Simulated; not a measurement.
**Preparing ScOF (P2_1/c) as a host crystal**

Aim: the runs on the perfect crystal ScOF (P2_1/c) that a defect calculation needs first.

Method: plane-wave PAW DFT, PBEsol; relaxation of the defect-free supercell from random displacements, a test of the host's stability.

## 1. The starting structure

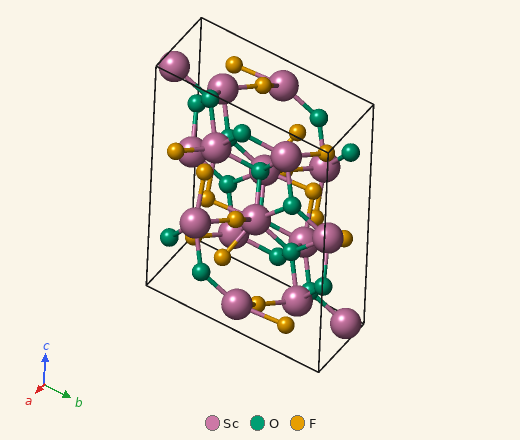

The starting structure, seen slightly off an axis (scandium pink, oxygen teal, fluorine orange).

The cell holds 48 atoms: 16 Sc, 16 O and 16 F. Its edges and angles: a = 9.451 Å, b = 8.407 Å, c = 9.451 Å, α = 109.8°, β = 114.3°, γ = 108.8°.

## 2. Defect free supercell relaxed from displaced atoms

The input displaces the atoms at random before the relaxation, so that it can leave a symmetric saddle if there is one.

Input file pristine.rattled/input.yaml:

```yaml
crystal:
  lattice:
    - [-6.0530123986, 5.1244897808, 5.1408746418]
    - [4.2545133886, -5.1244897808, 5.1297128978]
    - [6.0530123986, 5.1244897808, -5.1408746418]
  atoms:
    - { symbol: Sc, position: [0.3800276225, 0.4898816905, 0.581874652] }
    - { symbol: Sc, position: [0.3800276225, 0.9898816905, 0.081874652] }
    - { symbol: Sc, position: [0.8800276225, 0.4898816905, 0.081874652] }
    - { symbol: Sc, position: [0.8800276225, 0.9898816905, 0.581874652] }
    - { symbol: Sc, position: [0.0919929615, 0.2601183095, 0.140145932] }
    - { symbol: Sc, position: [0.0919929615, 0.7601183095, 0.640145932] }
    - { symbol: Sc, position: [0.5919929615, 0.2601183095, 0.640145932] }
    - { symbol: Sc, position: [0.5919929615, 0.7601183095, 0.140145932] }
    - { symbol: Sc, position: [0.1199723775, 0.0101183095, 0.418125348] }
    - { symbol: Sc, position: [0.1199723775, 0.5101183095, 0.918125348] }
    - { symbol: Sc, position: [0.6199723775, 0.0101183095, 0.918125348] }
    - { symbol: Sc, position: [0.6199723775, 0.5101183095, 0.418125348] }
    - { symbol: Sc, position: [0.4080070385, 0.2398816905, 0.859854068] }
    - { symbol: Sc, position: [0.4080070385, 0.7398816905, 0.359854068] }
    - { symbol: Sc, position: [0.9080070385, 0.2398816905, 0.359854068] }
    - { symbol: Sc, position: [0.9080070385, 0.7398816905, 0.859854068] }
    - { symbol: O, position: [0.3790750909, 0.2778222115, 0.6449537593] }
    - { symbol: O, position: [0.3790750909, 0.7778222115, 0.1449537593] }
    - { symbol: O, position: [0.8790750909, 0.2778222115, 0.1449537593] }
    - { symbol: O, position: [0.8790750909, 0.7778222115, 0.6449537593] }
    - { symbol: O, position: [0.3671315478, 0.4721777885, 0.3512528794] }
    - { symbol: O, position: [0.3671315478, 0.9721777885, 0.8512528794] }
    - { symbol: O, position: [0.8671315478, 0.4721777885, 0.8512528794] }
    - { symbol: O, position: [0.8671315478, 0.9721777885, 0.3512528794] }
    - { symbol: O, position: [0.1209249091, 0.2221777885, 0.3550462407] }
    - { symbol: O, position: [0.1209249091, 0.7221777885, 0.8550462407] }
    - { symbol: O, position: [0.6209249091, 0.2221777885, 0.8550462407] }
    - { symbol: O, position: [0.6209249091, 0.7221777885, 0.3550462407] }
    - { symbol: O, position: [0.1328684522, 0.0278222115, 0.6487471206] }
    - { symbol: O, position: [0.1328684522, 0.5278222115, 0.1487471206] }
    - { symbol: O, position: [0.6328684522, 0.0278222115, 0.1487471206] }
    - { symbol: O, position: [0.6328684522, 0.5278222115, 0.6487471206] }
    - { symbol: F, position: [0.4931610473, 0.3008966403, 0.1349977646] }
    - { symbol: F, position: [0.4931610473, 0.8008966403, 0.6349977646] }
    - { symbol: F, position: [0.9931610473, 0.3008966403, 0.6349977646] }
    - { symbol: F, position: [0.9931610473, 0.8008966403, 0.1349977646] }
    - { symbol: F, position: [0.3341011243, 0.4491033597, 0.942264407] }
    - { symbol: F, position: [0.3341011243, 0.9491033597, 0.442264407] }
    - { symbol: F, position: [0.8341011243, 0.4491033597, 0.442264407] }
    - { symbol: F, position: [0.8341011243, 0.9491033597, 0.942264407] }
    - { symbol: F, position: [0.0068389527, 0.1991033597, 0.8650022354] }
    - { symbol: F, position: [0.0068389527, 0.6991033597, 0.3650022354] }
    - { symbol: F, position: [0.5068389527, 0.1991033597, 0.3650022354] }
    - { symbol: F, position: [0.5068389527, 0.6991033597, 0.8650022354] }
    - { symbol: F, position: [0.1658988757, 0.0508966403, 0.057735593] }
    - { symbol: F, position: [0.1658988757, 0.5508966403, 0.557735593] }
    - { symbol: F, position: [0.6658988757, 0.0508966403, 0.557735593] }
    - { symbol: F, position: [0.6658988757, 0.5508966403, 0.057735593] }
basis:
  ecutwfc: 420
  xc_grid: 2
hamiltonian:
  xc: pbesol
kpoints:
  mp_grid: { grid: [1, 1, 1] }
scf:
  occupations: { method: fermi_dirac, width: 0.01 }
  max_iter: 80
output:
  forces: true
relax:
  f_tol: 0.01
  max_steps: 120
  random_displacement: { amplitude: 0.08, seed: 57 }
checkpoint:
  write: "../pristine.rattled.run"
  compress: false
  write_wavefunctions: false
  write_every: 100000
```

Started as:

```console
$ dft run input.yaml --threads 4 --pin off --max-ram 7536MiB --backend cpu --events-out ev --progress --plain --runs-dir out
```

Numbers of over 12 decimals in the logs are rounded to 6 here.

What it wrote:

```text
[... repeated set-up lines and file paths are left out, and long positions are rounded to six places ...]
Engine: dft, aarch64-unknown-linux-gnu
Pseudopotentials: kind: paw
Pseudopotential: Sc, paw, valence charge 11, recommended cutoff 420 eV (normal), Sc.paw
Pseudopotential: O, paw, valence charge 6, recommended cutoff 420 eV (normal), O.paw
Pseudopotential: F, paw, valence charge 7, recommended cutoff 420 eV (normal), F.paw
Functional definition: PBEsol
  exchange = pbesol_x
  correlation = pbesol_c
Crystal: 48 atoms, lattice volume = 542.398 Å³
Basis set: ecut = 420 eV, 10587 PW (Γ), exchange–correlation on 128×120×128 points (8 copies of the dense FFT grid, shifted against one another)
Bands: 240, of which v1, the nominal top of the filled ones, is band 192 counted from 1 (191 counted from 0)
Symmetry: 1 space group operations
k-points: 1
Non-local potential: Sc, projectors of the file, l = 0: 3, l = 1: 2, l = 2: 3, l = 3: 1
Non-local potential: O, projectors of the file, l = 0: 2, l = 1: 2, l = 2: 1
Non-local potential: F, projectors of the file, l = 0: 2, l = 1: 2, l = 2: 1
PAW form: soft (Blöchl's): semilocal exchange-correlation on the pseudo side does not see the compensation charge
PAW frozen core: Sc, regenerated for the run's functional, and the local potential with it (the file was generated under x = pbe(κ = 0.804, μ = 0.219515), c = pbe(β = 0.066725))
PAW frozen core: O, regenerated for the run's functional, and the local potential with it (the file was generated under x = pbe(κ = 0.804, μ = 0.219515), c = pbe(β = 0.066725))
PAW frozen core: F, regenerated for the run's functional, and the local potential with it (the file was generated under x = pbe(κ = 0.804, μ = 0.219515), c = pbe(β = 0.066725))
PAW one-centre angular grid: Sc, 590 points (default); XC on 64 Gauss nodes
PAW one-centre angular grid: O, 110 points (default); XC on 64 Gauss nodes
PAW one-centre angular grid: F, 110 points (default); XC on 64 Gauss nodes
Initial density: superposition of atomic densities (neutral atoms: chi_scale 0, normalization atom), corrected by the library's trained network
Initial wavefunctions: pseudopotential atomic-orbital guess
Functional: x = pbesol(κ = 0.804, μ = 0.123457), c = pbesol(β = 0.046)
SCF iter   1: F=—  HF=-55658.443588 eV  |F-HF|=—  |Δ(HF+E_count)|=         —  Δρ=1.66e-2  dr2=1.11e0  ethr=1.77e-3  ⟨swp⟩=4.0  Hψ=853  notcnv=0  defer=26
preconditioner: auto → Resta (q_TF=auto, 2.576 Å⁻¹)  ε∞=3.9  [insulator: Δε(μ)=3.907 eV  Ē_g=17.459 eV  σ=0.010 eV  W_gap=1.00  n_scr=154 (ndim 8)  ℏωp=29.9 eV  f_vac=0.065  D(μ)=0.00/eV (n_scr^D=0)  ε∞_Penn≈3.9]
SCF iter   2: F=—  HF=-55658.180124 eV  |F-HF|=—  |Δ(HF+E_count)|=   2.63e-1  Δρ=4.71e-3  dr2=8.05e-2  ethr=2.89e-4  ⟨swp⟩=2.0  Hψ=397  notcnv=0  defer=39
SCF iter   3: F=—  HF=-55658.163979 eV  |F-HF|=—  |Δ(HF+E_count)|=   1.61e-2  Δρ=1.59e-3  dr2=1.12e-2  ethr=2.10e-5  ⟨swp⟩=3.0  Hψ=323  notcnv=0  defer=39
SCF iter   4: F=—  HF=-55658.163983 eV  |F-HF|=—  |Δ(HF+E_count)|=   3.38e-6  Δρ=6.91e-4  dr2=1.82e-3  ethr=2.92e-6  ⟨swp⟩=2.0  Hψ=386  notcnv=0  defer=39
SCF iter   5: F=—  HF=-55658.163574 eV  |F-HF|=—  |Δ(HF+E_count)|=   4.09e-4  Δρ=1.97e-4  dr2=2.48e-4  ethr=4.75e-7  ⟨swp⟩=2.0  Hψ=329  notcnv=0  defer=39
SCF iter   6: F=—  HF=-55658.163654 eV  |F-HF|=—  |Δ(HF+E_count)|=   8.02e-5  Δρ=7.10e-5  dr2=2.96e-5  ethr=6.46e-8  ⟨swp⟩=2.0  Hψ=299  notcnv=0  defer=39
SCF iter   7: F=—  HF=-55658.163661 eV  |F-HF|=—  |Δ(HF+E_count)|=   7.36e-6  Δρ=4.48e-5  dr2=9.65e-6  ethr=7.71e-9  ⟨swp⟩=2.0  Hψ=313  notcnv=0  defer=39
SCF iter   8: F=-55658.163663 eV  HF=-55658.163663 eV  |F-HF|=2.51e-7  |Δ(HF+E_count)|=   1.66e-6  Δρ=1.18e-5  dr2=8.61e-7  ethr=6.51e-10  ⟨swp⟩=2.0  Hψ=734  notcnv=0
SCF 1 converged in 8 iterations: F = -55658.163663 eV  dr2 = 8.61e-7
  greatest PAW one-centre occupation: 0.998 electrons in one spin orbital (limit 2), on the Sc atom at site 11 (counted from 0), in its partial waves of l = 0
relax step   1: F+E_penalty+E_count = -55658.16366301 eV  Δ(F+E_penalty+E_count) = +0.000e0 eV  max|allowed force component| = 2.368e0 eV/Å  Δτ_max = 0.0000 Å  (8 SCF iters, dr2 threshold 2.50e-6 eV, accepted)
[... the SCF cycles and remarks between the steps are left out from here to the last step ...]
relax step   2: F+E_penalty+E_count = -55659.71035015 eV  Δ(F+E_penalty+E_count) = -1.547e0 eV  max|allowed force component| = 7.181e-1 eV/Å  Δτ_max = 0.1165 Å  (7 SCF iters, dr2 threshold 1.00e-4 eV, accepted)
relax step   3: F+E_penalty+E_count = -55660.09139624 eV  Δ(F+E_penalty+E_count) = -3.810e-1 eV  max|allowed force component| = 3.858e-2 eV/Å  Δτ_max = 0.0904 Å  (6 SCF iters, dr2 threshold 3.22e-5 eV, accepted)
SCF iter   1: F=—  HF=-55660.095513 eV  |F-HF|=—  |Δ(HF+E_count)|=         —  Δρ=1.25e-3  dr2=4.19e-3  ethr=1.49e-5  ⟨swp⟩=2.0  Hψ=415  notcnv=0  defer=39
SCF iter   2: F=—  HF=-55660.094246 eV  |F-HF|=—  |Δ(HF+E_count)|=   1.27e-3  Δρ=5.69e-4  dr2=8.70e-4  ethr=1.09e-6  ⟨swp⟩=2.0  Hψ=334  notcnv=0  defer=39
SCF iter   3: F=—  HF=-55660.093998 eV  |F-HF|=—  |Δ(HF+E_count)|=   2.48e-4  Δρ=1.17e-4  dr2=4.75e-5  ethr=2.27e-7  ⟨swp⟩=2.0  Hψ=323  notcnv=0  defer=39
SCF iter   4: F=—  HF=-55660.093608 eV  |F-HF|=—  |Δ(HF+E_count)|=   3.90e-4  Δρ=5.14e-5  dr2=9.06e-6  ethr=1.24e-8  ⟨swp⟩=2.0  Hψ=313  notcnv=0  defer=39
SCF iter   5: F=—  HF=-55660.093608 eV  |F-HF|=—  |Δ(HF+E_count)|=   5.36e-7  Δρ=1.70e-5  dr2=1.06e-6  ethr=2.36e-9  ⟨swp⟩=2.0  Hψ=312  notcnv=0  defer=39
SCF iter   6: F=—  HF=-55660.093608 eV  |F-HF|=—  |Δ(HF+E_count)|=   2.88e-8  Δρ=5.41e-6  dr2=1.58e-7  ethr=2.75e-10  ⟨swp⟩=2.0  Hψ=320  notcnv=0  defer=39
SCF iter   7: F=-55660.093608 eV  HF=-55660.093608 eV  |F-HF|=7.81e-9  |Δ(HF+E_count)|=   2.91e-8  Δρ=1.77e-6  dr2=1.71e-8  ethr=2.60e-11  ⟨swp⟩=4.0  Hψ=613  notcnv=0
SCF 4 converged in 7 iterations: F = -55660.093608 eV  dr2 = 1.71e-8
relax step   4: F+E_penalty+E_count = -55660.09360758 eV  Δ(F+E_penalty+E_count) = -2.211e-3 eV  max|allowed force component| = 3.696e-3 eV/Å  Δτ_max = 0.0186 Å  (7 SCF iters, accepted)
SCF converged after 7 iterations
Free energy (F): -55660.093608 eV
Harris-Foulkes:  -55660.093608 eV  (|F-HF|=7.81e-9)
Internal energy: -55660.093608 eV  (E = F + TS)
E sigma→0 (E₀):  -55660.093608 eV
Fermi energy:    9.763621 eV
--- Per-component energies (eV) ---
  E_band       = -2821.636845
  E_kinetic    = 10335.665106
  E_local      = -26118.871883  (includes V_loc(G=0)·N_el)
  E_nonlocal   = 3220.086871
  E_hartree    = 9207.711110
  E_xc         = -4118.126055
  E_vxc        = -5230.166348  (∫ρ·V_xc dr)
  E_paw        = -20427.469858  (= ΣΔE_a)
  E_vpaw       = -3443.839136  (= ΣTr[D̂ρ^β])
  E_aug_tail   = 0.072540  (compensation charges beyond the density's cutoff)
  E_ewald      = -27762.469528
  E_core_change = 3.308089  (= ΣΔE_core)
  E_smearing   = -0.000000  (= −TS)
  E_closure    = 0.000000  (closes the sum)
  Σ components = -55660.093608   (vs F -55660.093608, Δ=0.00e0)
--- Forces (eV/Å), atoms counted from 1 ---
  atom   1  Sc     0.00341433    -0.00021685     0.00066118
  atom   2  Sc     0.00356092    -0.00026229     0.00149129
  atom   3  Sc     0.00364860    -0.00045618     0.00110465
  atom   4  Sc     0.00310616    -0.00014463     0.00145752
  atom   5  Sc    -0.00307441    -0.00006184    -0.00082747
  atom   6  Sc    -0.00307692    -0.00070120    -0.00141970
  atom   7  Sc    -0.00338319     0.00014455    -0.00153771
  atom   8  Sc    -0.00369651    -0.00070799    -0.00103193
  atom   9  Sc    -0.00314253    -0.00015181    -0.00135352
  atom  10  Sc    -0.00315596     0.00035942    -0.00116949
  atom  11  Sc    -0.00358349     0.00018206    -0.00144855
  atom  12  Sc    -0.00307170     0.00054023    -0.00076564
  atom  13  Sc     0.00323046     0.00038934     0.00068127
  atom  14  Sc     0.00319335    -0.00013141     0.00129791
  atom  15  Sc     0.00349462     0.00034371     0.00132466
  atom  16  Sc     0.00302959     0.00044797     0.00133983
  atom  17  O      0.00048876     0.00081293     0.00064759
  atom  18  O      0.00059618     0.00094383     0.00069333
  atom  19  O      0.00084336     0.00052213     0.00085310
  atom  20  O      0.00142031     0.00080789     0.00047910
  atom  21  O     -0.00098570     0.00019296    -0.00025095
  atom  22  O     -0.00101172     0.00071997    -0.00061463
  atom  23  O     -0.00067036     0.00052442    -0.00041753
  atom  24  O     -0.00129294     0.00102785    -0.00024397
  atom  25  O     -0.00134474     0.00000538    -0.00049945
  atom  26  O     -0.00030639    -0.00053058    -0.00057904
  atom  27  O     -0.00096129    -0.00042023    -0.00053208
  atom  28  O     -0.00055816    -0.00052170    -0.00012985
  atom  29  O      0.00066498    -0.00050586     0.00096806
  atom  30  O      0.00143242    -0.00047061     0.00074727
  atom  31  O      0.00039737    -0.00042985     0.00035076
  atom  32  O      0.00100806    -0.00016189     0.00054883
  atom  33  F      0.00067684     0.00096159    -0.00081521
  atom  34  F      0.00159952     0.00005980    -0.00127457
  atom  35  F      0.00129508    -0.00086171    -0.00169275
  atom  36  F      0.00155864    -0.00016052    -0.00167611
  atom  37  F     -0.00089049     0.00072528     0.00106258
  atom  38  F     -0.00159753     0.00010895     0.00142988
  atom  39  F     -0.00071740     0.00071639     0.00120455
  atom  40  F     -0.00096828     0.00025663     0.00063036
  atom  41  F     -0.00116639     0.00003139     0.00161024
  atom  42  F     -0.00095626    -0.00061802     0.00059225
  atom  43  F     -0.00130835    -0.00042807     0.00168271
  atom  44  F     -0.00111284    -0.00101052     0.00064066
  atom  45  F      0.00091841    -0.00014790    -0.00110190
  atom  46  F      0.00092403    -0.00016217    -0.00168437
  atom  47  F      0.00054787    -0.00074198    -0.00105982
  atom  48  F      0.00096923    -0.00077598    -0.00131530
  max |Σ_I F_I| component: 5.80e-5 eV/Å
--- Relaxed structure (4 steps of the walk, 4 accepted, 0 SCFs on fresh bases) ---
  F+E_penalty+E_count = -55660.09360758 eV   max|allowed force component| = 3.696e-3 eV/Å
  atoms:
    - { symbol: Sc, position: [0.381166, 0.491708, 0.582802] }
    - { symbol: Sc, position: [0.381142, 0.991683, 0.082782] }
    - { symbol: Sc, position: [0.881171, 0.491698, 0.082795] }
    - { symbol: Sc, position: [0.881151, 0.991684, 0.582795] }
    - { symbol: Sc, position: [0.093090, 0.261712, 0.140880] }
    - { symbol: Sc, position: [0.093112, 0.761733, 0.640878] }
    - { symbol: Sc, position: [0.593099, 0.261733, 0.640886] }
    - { symbol: Sc, position: [0.593097, 0.761735, 0.140897] }
    - { symbol: Sc, position: [0.121266, 0.011736, 0.419055] }
    - { symbol: Sc, position: [0.121262, 0.511724, 0.919040] }
    - { symbol: Sc, position: [0.621270, 0.011742, 0.919057] }
    - { symbol: Sc, position: [0.621241, 0.511708, 0.419029] }
    - { symbol: Sc, position: [0.409324, 0.241708, 0.860958] }
    - { symbol: Sc, position: [0.409312, 0.741688, 0.360961] }
    - { symbol: Sc, position: [0.909314, 0.241692, 0.360955] }
    - { symbol: Sc, position: [0.909318, 0.741689, 0.860941] }
    - { symbol: O, position: [0.380490, 0.280037, 0.646226] }
    - { symbol: O, position: [0.380478, 0.780028, 0.146225] }
    - { symbol: O, position: [0.880487, 0.280020, 0.146219] }
    - { symbol: O, position: [0.880483, 0.779999, 0.646193] }
    - { symbol: O, position: [0.368188, 0.473389, 0.351895] }
    - { symbol: O, position: [0.368205, 0.973408, 0.851889] }
    - { symbol: O, position: [0.868199, 0.473398, 0.851883] }
    - { symbol: O, position: [0.868185, 0.973394, 0.351891] }
    - { symbol: O, position: [0.121917, 0.223401, 0.355624] }
    - { symbol: O, position: [0.121926, 0.723384, 0.855597] }
    - { symbol: O, position: [0.621932, 0.223415, 0.855627] }
    - { symbol: O, position: [0.621906, 0.723386, 0.355615] }
    - { symbol: O, position: [0.134221, 0.030027, 0.649956] }
    - { symbol: O, position: [0.134220, 0.530000, 0.149938] }
    - { symbol: O, position: [0.634215, 0.030036, 0.149959] }
    - { symbol: O, position: [0.634221, 0.530020, 0.649942] }
    - { symbol: F, position: [0.490858, 0.301355, 0.134767] }
    - { symbol: F, position: [0.490975, 0.801376, 0.634808] }
    - { symbol: F, position: [0.990999, 0.301387, 0.634812] }
    - { symbol: F, position: [0.990988, 0.801383, 0.134805] }
    - { symbol: F, position: [0.335431, 0.452075, 0.940967] }
    - { symbol: F, position: [0.335441, 0.952060, 0.441038] }
    - { symbol: F, position: [0.835402, 0.452032, 0.440942] }
    - { symbol: F, position: [0.835442, 0.952065, 0.940983] }
    - { symbol: F, position: [0.011465, 0.202038, 0.867034] }
    - { symbol: F, position: [0.011532, 0.702073, 0.367058] }
    - { symbol: F, position: [0.511454, 0.202030, 0.367040] }
    - { symbol: F, position: [0.511557, 0.702084, 0.867083] }
    - { symbol: F, position: [0.166981, 0.051354, 0.060838] }
    - { symbol: F, position: [0.167019, 0.551401, 0.560856] }
    - { symbol: F, position: [0.667013, 0.051387, 0.560876] }
    - { symbol: F, position: [0.667028, 0.551387, 0.060907] }
```

The job ended after 24 s (4 threads of Arm Neoverse N1, shared host; peak memory 0.72 GiB; 80 s of CPU time).

Relaxation path:

```csv
step,energy less that of the first step (eV),largest force component (eV/Å)
1,0.0000,2.3675
2,-1.5467,0.7181
3,-1.9277,0.0386
4,-1.9299,0.0037
```

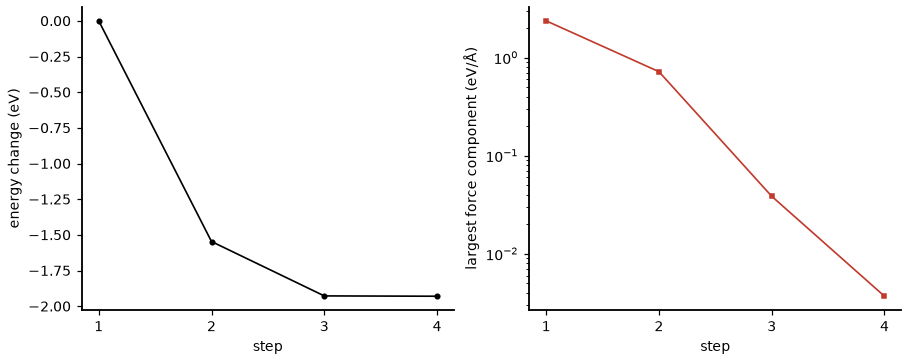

Energy and largest force along the relaxation.

The atoms that moved most (Å, from the sites as typed, ahead of the random displacement, the mean shift of all atoms taken out):

```csv
atom,dx,dy,dz,length
F33,0.009,-0.017,-0.019,0.027
F44,-0.009,0.017,0.019,0.027
F42,-0.009,0.017,0.019,0.027
F48,0.009,0.017,-0.018,0.027
F37,-0.009,-0.017,0.018,0.027
F39,-0.009,-0.017,0.018,0.027
F40,-0.009,-0.017,0.018,0.027
F47,0.009,0.017,-0.018,0.026
```

The relaxation ends 40 meV an atom lower than the displaced start, with a largest force component of 0.0037 eV/Å.

## 3. Outcome

* symmetric supercell less the displaced and relaxed one: 0.000 eV

What this shows: The energy fell by 1.930 eV from the randomly displaced start; against the sites as typed, F33 ends farthest off, by 0.03 Å, once the mean shift is taken out. The displaced cell ends within 0.01 eV of the symmetric one, so no lower structure shows in this supercell. All at zero temperature.

[Logs are printed without paths, hosts, clocks, repeated set-up lines and the standing remarks that a program may print on its own settings, such as how far it seeks lower states.]

[Hosts, paths, dates, database ids (printed as entryN), source tags and the programs' standing remarks are cut or masked in the printed files.]

[Runs of the host that timed out are not shown.]

[For some hosts the program warned that the k-mesh of the response run may be too coarse for force constants and the static dielectric constant; such warnings are not always shown.]
